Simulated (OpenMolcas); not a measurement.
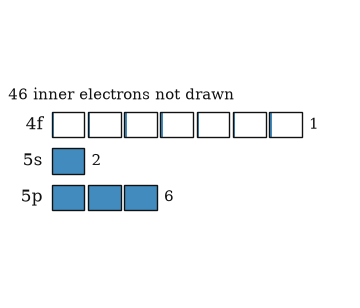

Fig. 1: The outer shells of the leading configuration of the lowest level: a box for each of the 2l + 1 orbitals, shaded by the share of the shell that is filled, with the electron count at the right.

Run report: Ce³⁺, multiconfigurational calculation

- system: Ce³⁺, among 3 point charges of −2 e at 2.35 Å, trigonal planar (D3h), whose field is part of the energies.
- method: state-averaged CASSCF, active space 1 electron in the shell 4f, basis ANO-RCC-VDZP, DKH2 scalar Hamiltonian, spin-orbit coupling by RASSI with atomic mean-field integrals (OpenMolcas)

The input:
```
&GATEWAY
Coord
1

Ce 0.0 0.0 0.0
Basis=ANO-RCC-VDZP
Group=NoSym
NoMove
AngMom=0.0 0.0 0.0
AMFI
XField
3 Angstrom 0
2.350000 0.000000 0.000000 -2.000000
-1.175000 2.035160 0.000000 -2.000000
-1.175000 -2.035160 0.000000 -2.000000
&SEWARD
&RASSCF
FileOrb=start.orb
Symmetry=1
Spin=2
nActEl=1 0 0
Inactive=27
Ras2=7
CIRoot=7 7 1
SDav=7
CIMx=300
Iter=120 100
PrWF=0.3
OrbListing=Nothing
MaxOrb=0
>>> COPY $Project.JobIph JOB001
&RASSI
NrOfJobIphs=1 7
1 2 3 4 5 6 7
IphNames
JOB001
EJob
SpinOrbit
DIPRint=1.0
SOCoupling=1000.0
Subsets=2
Property=9
'ANGMOM' 1 'ANGMOM' 2 'ANGMOM' 3 'MLTPL  1' 1 'MLTPL  1' 2 'MLTPL  1' 3
'AMFI' 1 'AMFI' 2 'AMFI' 3
SOProperty=3
'ANGMOM' 1 'ANGMOM' 2 'ANGMOM' 3
```

The file start.orb holds starting orbitals from an earlier step. A driver script formed the levels outside the program, from RASSI's spin-orbit matrix and the active-space energies, averaged over the components of each term or state.

Hardware: 1 CPU thread, shared host.

Launched with:
```bash
OMP_NUM_THREADS=1 MOLCAS_MEM=2252 MOLCAS_PROJECT=a pymolcas a.inp > a.log  # once for each step of the input, in one work folder
```

The program's output (extracts):
```
--- SEWARD ---
Basis set label: CE.ANO-RCC...7S6P4D2F1G.

      Electronic valence basis set:
      ------------------
      Associated Effective Charge  58.000000 au
      Associated Actual Charge     58.000000 au
      Nuclear Model: Point charge

      Shell  nPrim  nBasis  Cartesian Spherical Contaminant
         s      25       7        X
         p      22       6        X
         d      15       4                 X
         f      11       2                 X
         g       4       1                 X
                  Relativistic Douglas-Kroll-Hess integrals:
                    - DKH order of Hamiltonian: 2
                    - DKH order of Properties : 0
                  Atomic mean-field integrals
--- RASSCF ---
Wave function specifications:
      -----------------------------

      Number of closed shell electrons          54
      Number of electrons in active shells       1
      Max number of holes in RAS1 space          0
      Max nr of electrons in RAS3 space          0
      Number of inactive orbitals               27
      Number of active orbitals                  7
      Number of secondary orbitals              34
      Spin quantum number                      0.5
      State symmetry                             1
Orbital specifications:
      -----------------------

      Symmetry species                           1
                                                 a
      Frozen orbitals                            0
      Inactive orbitals                         27
      Active orbitals                            7
      RAS1 orbitals                              0
      RAS2 orbitals                              7
      RAS3 orbitals                              0
      Secondary orbitals                        34
      Deleted orbitals                           0
      Number of basis functions                 68
      Number of CSFs                             7
      Number of root(s) required                 7
      Iter CI   SX   CI       RASSCF       Energy    max ROT     max BLB   max BLB  Level Ln srch  Step   QN
          iter iter root      energy       change     param      element    value   shift minimum  type update
 Nr of preliminary CI iterations:   1
      Total energies have been shifted. Add                -8000.00 au
        1   1    9    0  -856.08198348    0.00E+00  -6.58E-02   25  40 1 -1.19E-01*  0.64   0.00    SX    NO
        2   1    8    0  -856.11939077   -3.74E-02*  1.38E-02   25  47 1  3.98E-02*  0.73   0.00    SX    NO
        3   1    8    0  -856.12325774   -3.87E-03*  8.06E-03   25  47 1  2.12E-02*  0.73   0.00    SX    NO
        4   1    7    0  -856.12400426   -7.47E-04*  5.29E-03   25  47 1  1.17E-02*  0.73   0.00    SX    NO
        5   1    7    0  -856.12419213   -1.88E-04*  5.80E-03   25  47 1  6.53E-03*  0.73   2.12    LS   YES
        6   1    6    0  -856.12426484   -7.27E-05*  1.91E-03   25  57 1  1.69E-03*  0.73   1.02    QN   YES
        7   1    6    0  -856.12427165   -6.80E-06*  1.54E-03   25  57 1  7.19E-04*  0.73   1.81    LS   YES
        8   1    6    0  -856.12427335   -1.70E-06*  6.09E-04   26  38 1 -2.65E-04*  0.73   1.00    QN   YES
        9   1    5    0  -856.12427358   -2.27E-07*  4.21E-04   27  42 1 -1.06E-04*  0.73   1.69    LS   YES
       10   1    5    0  -856.12427362   -4.54E-08*  3.99E-04   18  42 1  9.42E-05   0.73   1.00    QN   YES
       11   1    5    0  -856.12427366   -3.46E-08*  3.43E-04   24  45 1 -3.29E-05   0.73   1.54    QN   YES
       12   1    4    0  -856.12427367   -9.58E-09   9.99E-05   27  42 1  1.80E-05   0.73   1.20    QN   YES
      Convergence after 12 iterations
       13   1    4    0  -856.12427367   -1.14E-09   9.99E-05   25  47 1 -7.34E-06   0.73   1.20    QN   YES
      Natural orbitals and occupation numbers for root  1
      sym 1:  -0.000000   0.000000  -0.000000   1.000000  -0.000000   0.000000  -0.000000
      Natural orbitals and occupation numbers for root  2
      sym 1:  -0.000000  -0.000000   1.000000  -0.000000   0.000000   0.000000   0.000000
      Natural orbitals and occupation numbers for root  3
      sym 1:   0.000000  -0.000000   0.000000   0.000000   1.000000  -0.000000  -0.000000
::    RASSCF root number  1 Total energy:  -8856.13006425
::    RASSCF root number  2 Total energy:  -8856.12883104
::    RASSCF root number  3 Total energy:  -8856.12883104
::    RASSCF root number  4 Total energy:  -8856.12538343
::    RASSCF root number  5 Total energy:  -8856.12538343
::    RASSCF root number  6 Total energy:  -8856.11581152
::    RASSCF root number  7 Total energy:  -8856.11561096
--- RASSI ---
SPIN-FREE ENERGIES:
  (Shifted by EMIN (a.u.) =      -8856.1300642509)

 SF State       Relative EMIN(au)   Rel lowest level(eV)    D:o, cm**(-1)      L_eff

     1             0.0000000000        0.0000000000              0.0000         3.0
     2             0.0012332140        0.0335574637            270.6592         3.0
     3             0.0012332140        0.0335574637            270.6592         3.0
     4             0.0046808170        0.1273715192           1027.3206         3.0
     5             0.0046808170        0.1273715192           1027.3206         3.0
     6             0.0142527265        0.3878364460           3128.1119         3.0
     7             0.0144532917        0.3932941029           3172.1309         3.0
     Dipole printing threshold changed to   1.00000000E+00

++ Dipole transition strengths (spin-free states):
   -----------------------------------------------
     for osc. strength at least  1.00000000E+00

  ( Max oscillator strength is only    1.0014974253598253E-005 )
--
Eigenvalues of complex Hamiltonian:
   -----------------------------------
  (Shifted by EMIN (a.u.) =      -8856.1300642509)

 SO State       Relative EMIN(au)   Rel lowest level(eV)    D:o, cm**(-1)     J-value

     1            -0.0056487599        0.0000000000              0.0000         2.5
     2            -0.0056487599        0.0000000000              0.0000         2.5
     3            -0.0028118152        0.0771971995            622.6374         2.1
     4            -0.0028118152        0.0771971995            622.6374         2.1
     5             0.0047002131        0.2816099025           2271.3370         1.6
     6             0.0047002131        0.2816099025           2271.3370         1.6
     7             0.0052814001        0.2974248081           2398.8929         3.5
     8             0.0052814001        0.2974248081           2398.8929         3.5
     9             0.0071877966        0.3493004981           2817.2985         3.2
    10             0.0071877966        0.3493004981           2817.2985         3.2
    11             0.0126736343        0.4985777456           4021.3007         2.3
    12             0.0126736343        0.4985777456           4021.3007         2.3
    13             0.0191516113        0.6748524821           5443.0523         1.4
    14             0.0191516113        0.6748524821           5443.0523         1.4
Weights of the five most important spin-orbit-free states for each spin-orbit state.

 SO State  Total energy (au)           Spin-free states, spin, and weights
 -------------------------------------------------------------------------------------------------------
    1        -0.005649       1 0.5  0.4832    2 0.5  0.2584    3 0.5  0.2584    4 0.5  0.0000    5 0.5  0.0000
    2        -0.005649       1 0.5  0.4832    2 0.5  0.2584    3 0.5  0.2584    4 0.5  0.0000    5 0.5  0.0000
    3        -0.002812       4 0.5  0.2823    5 0.5  0.2823    3 0.5  0.2177    2 0.5  0.2177    1 0.5  0.0000
    4        -0.002812       4 0.5  0.2823    5 0.5  0.2823    3 0.5  0.2177    2 0.5  0.2177    1 0.5  0.0000
    5         0.004700       5 0.5  0.3044    4 0.5  0.3044    6 0.5  0.1984    7 0.5  0.1928    1 0.5  0.0000
    6         0.004700       5 0.5  0.3044    4 0.5  0.3044    6 0.5  0.1984    7 0.5  0.1928    1 0.5  0.0000
    7         0.005281       1 0.5  0.5168    2 0.5  0.2416    3 0.5  0.2416    5 0.5  0.0000    7 0.5  0.0000
    8         0.005281       1 0.5  0.5168    2 0.5  0.2416    3 0.5  0.2416    5 0.5  0.0000    7 0.5  0.0000
    9         0.007188       3 0.5  0.2823    2 0.5  0.2823    4 0.5  0.2177    5 0.5  0.2177    1 0.5  0.0000
   10         0.007188       3 0.5  0.2823    2 0.5  0.2823    4 0.5  0.2177    5 0.5  0.2177    1 0.5  0.0000
   11         0.012674       6 0.5  0.3136    7 0.5  0.2952    5 0.5  0.1956    4 0.5  0.1956    3 0.5  0.0000
   12         0.012674       6 0.5  0.3136    7 0.5  0.2952    5 0.5  0.1956    4 0.5  0.1956    3 0.5  0.0000
```

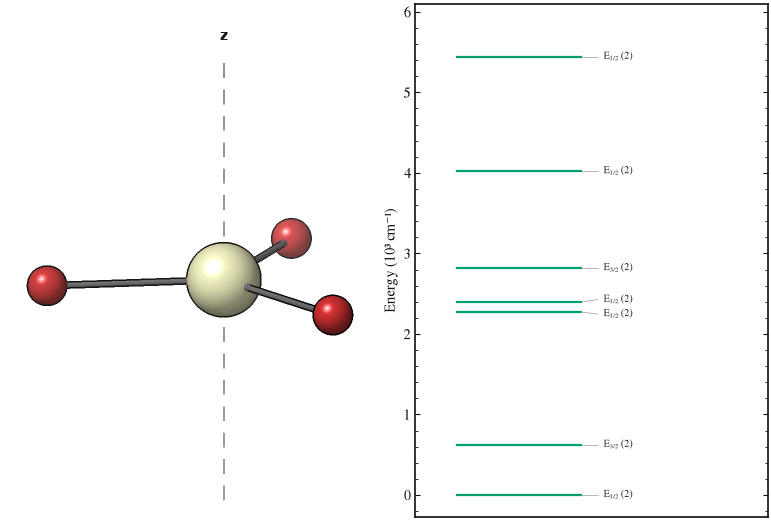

Fig. 2: Ce³⁺ (4f) among 3 point charges of −2 e at 2.35 Å, arranged as: trigonal planar (D3h), with its levels. Labels give the representation in O, Td, D4 or D3 as the site allows (double group for half-integer spin) where it could be assigned and, in brackets, the degeneracy; spin-free states, where drawn, share the zero of the spin-orbit levels. The ground level is E₁/₂, a Kramers doublet, 100 % from states of spin multiplicity 2, effective J = 2.50, with |mJ| = 1/2 the largest share (100 %). Its principal g values are 0.96, 2.49 and 2.49, easy-plane. The next level lies at 623 cm⁻¹ (E₃/₂).

Results in brief:

| quantity | value |
| --- | --- |
| outcome | converged |
| energy of the lowest spin-free term | −8856.13006 hartree |
| energy of the lowest spin-orbit level | −8856.13571 hartree |
| largest spread among components of a term | 0.0 cm⁻¹ |
| wall time | 3.4 s |

Remarks:

Caveats: point charges have no covalency.
